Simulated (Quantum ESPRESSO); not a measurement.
# Atoms in SrC₂

SrC₂ (space group I4/mmm, No. 139), with a = 4.050 Å and c = 6.743 Å. Cell and atoms were relaxed with PBEsol in Quantum ESPRESSO.

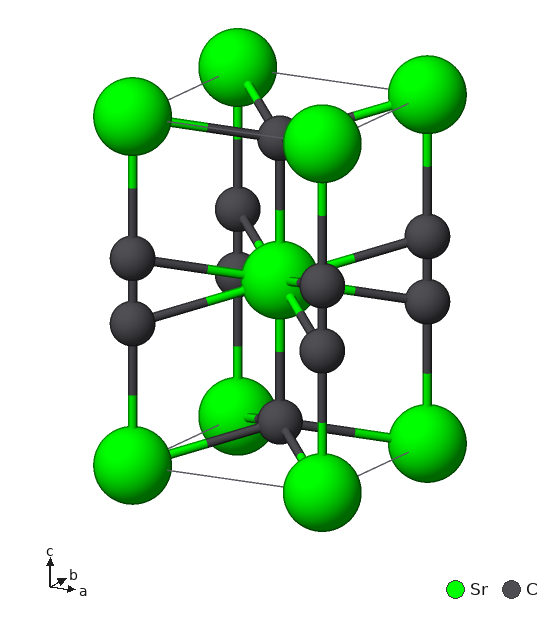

The picture shows more atoms than one cell owns: a corner is shared by eight cells, an edge by four and a face by two. That gives:

| element | place | drawn | share of each | atoms |
| --- | --- | --- | --- | --- |
| Sr | at a corner | 8 | 1/8 | 1 |
| Sr | inside | 1 | 1 | 1 |
| C | on an edge | 8 | 1/4 | 2 |
| C | inside | 2 | 1 | 2 |

So the cell holds 2 Sr and 4 C, which is two formula units of SrC₂.

Its volume is 110.62 Å³ and the atoms in it weigh 223.28 u, so the density is 223.28 × 1.6605 / 110.62 = 3.35 g/cm³.

Run time: 68 s on 8 MPI ranks of Arm Neoverse V1, shared host (Quantum ESPRESSO's pw.x, cell relaxation, PBEsol, SrC2, 3 atoms, k-mesh 6×6×6, cutoff 1115.7 eV).

[This study's Quantum ESPRESSO runs used version 7.5.]
